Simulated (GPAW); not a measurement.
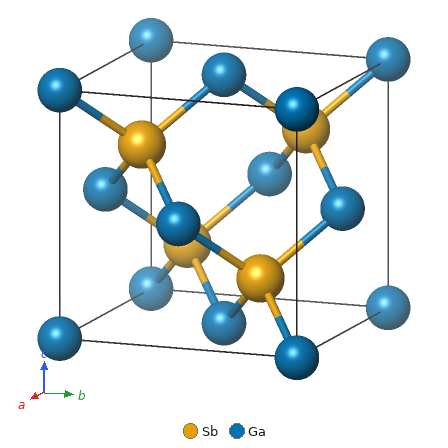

System: GaSb, space group F-43m (No. 216). The picture shows the conventional cell.

Input of the run:
```
from ase.calculators.mixing import SumCalculator
from ase.eos import EquationOfState
from ase.io import Trajectory, read
from ase.units import GPa
from dftd3.ase import DFTD3
from gpaw import GPAW, PW

atoms = read('GaSb.cif')

traj = Trajectory('eos.traj', 'w')
volumes, energies = [], []
for x in [0.94, 0.96, 0.98, 1.0, 1.02, 1.04, 1.06]:
    a = atoms.copy()
    a.set_cell(atoms.cell * x**(1 / 3), scale_atoms=True)
    calc = GPAW(mode=PW(600),
                xc='MGGA_X_SCAN+MGGA_C_SCAN',
                kpts={'size': (6, 6, 6), 'gamma': True},
                occupations={'name': 'fermi-dirac', 'width': 0.05},
                nbands=18,
                convergence={'density': 1e-05, 'energy': 1e-05},
                maxiter=150,
                txt=f'eos-{x:.2f}.txt')
    a.calc = SumCalculator([calc, DFTD3(method='scan', damping='d3zero')])
    energies.append(a.get_potential_energy())
    volumes.append(a.get_volume())
    p = -a.get_stress()[:3].mean() / GPa
    calc.write(f'eos-{x:.2f}.gpw')
    traj.write(a)
    print(f'{x:.2f} {volumes[-1]:10.4f} A^3 {energies[-1]:14.6f} eV {p:9.3f} GPa', flush=True)

v0, e0, B = EquationOfState(volumes, energies, eos='birchmurnaghan').fit()
print(f'V0 = {v0:.4f} A^3, E0 = {e0:.6f} eV, B0 = {B / GPa:.2f} GPa')
```

Command:
```bash
OMP_NUM_THREADS=1 python run.py
```

Calculation (GPAW 26.7.0): PAW DFT in plane waves, on a grid or in atomic orbitals, no spin polarisation; energies at scaled volumes of the given cell, shape and fractions fixed, counted from the fit's minimum, third-order Birch-Murnaghan fit. Level: SCAN with D3.

```json
{"setting": "k mesh", "value": "6×6×6"}
{"setting": "occupations", "value": "Fermi–Dirac"}
{"setting": "smearing width", "value": "0.05 eV"}
{"setting": "potentials", "value": "GPAW PAW data sets (gpaw data 1.2.1)"}
{"setting": "wave cutoff", "value": "600 eV"}
{"setting": "program settings", "value": "basis pw"}
```

Predict the energy against volume. The volume takes the values 26.91, 27.48, 28.05, 28.62, 29.20, 29.77, 30.34 Å³/atom.

A third-order Birch–Murnaghan fit gives V0 = 28.30 Å³/atom, B0 = 53.6 GPa and B′ = 5.0. The energy is 12.76 meV/atom at volume 26.91 Å³/atom and 21.48 meV/atom at 30.34 Å³/atom; the lowest computed point is at volume 28.05 Å³/atom (0.40 meV/atom), in a single well.

| volume (Å³/atom) | energy (meV/atom) |
| --- | --- |
| 26.91 | 12.76 |
| 27.48 | 4.15 |
| 28.05 | 0.40 |
| 28.62 | 0.68 |
| 29.20 | 4.44 |
| 29.77 | 11.46 |
| 30.34 | 21.48 |

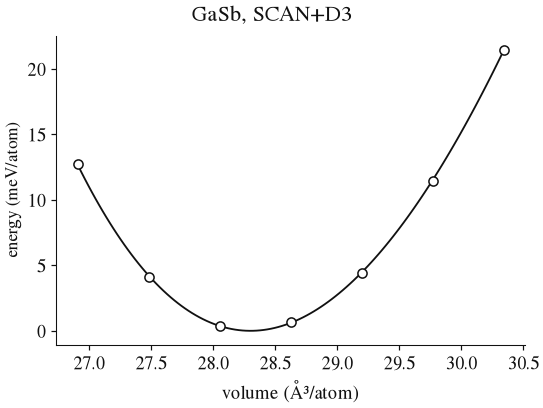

Limits of the calculation: the fit and the printed pressures don't fully agree, or the minimum lies near the end of the range.

Run time: the SCAN+D3 equation of state behind this (2 atoms in its input) took 3.5 min of wall time on one thread of Arm Neoverse V2. The host was shared with other jobs.
